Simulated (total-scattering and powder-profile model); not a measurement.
# From a cluster to a crystal: scattering by SrMg₂

SrMg₂, trigonal, space group R3̄m (No. 166), a = 6.358 Å and c = 16.132 Å (computed by DFT). The scattering of X-rays by spheres cut from this crystal, 1.6, 2.4 and 3 nm across, was summed over all pairs of atoms (Debye's formula). The particles keep the crystal's positions; real surfaces would relax.

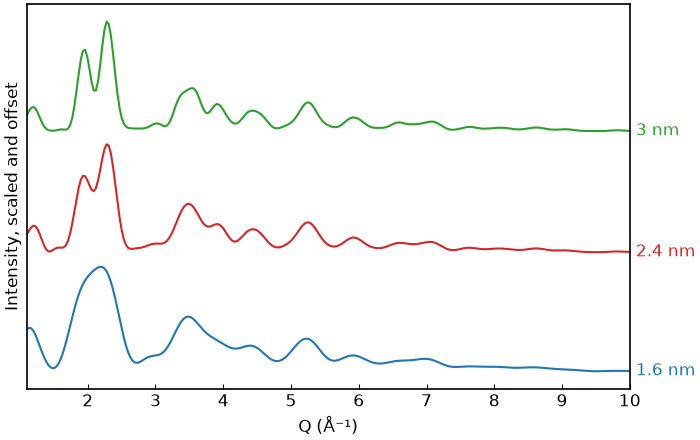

The strongest peak of the largest particle stands at 2.28 Å⁻¹. Its width at half height, counted from the valleys beside it, shrinks from 0.26 Å⁻¹ at 2.4 nm to 0.21 Å⁻¹ at 3 nm. A sphere of diameter D gives peaks about 7/D wide, 0.23 Å⁻¹ for 3 nm. The smallest particle has only 69 atoms, the largest 470. With so few, the lines of the crystal become broad humps. Cut out around one atom, the smallest sphere doesn't have the crystal's composition either: it holds 29 Sr and 40 Mg atoms. The structure is taken as given: this run doesn't tell whether it is the form that the compound takes at room conditions.

Measured cost of a run of the study that this comes from (pymatgen, X-ray powder pattern, SrMg2): 1.3 s on 1 thread of Arm Neoverse V2, shared host.
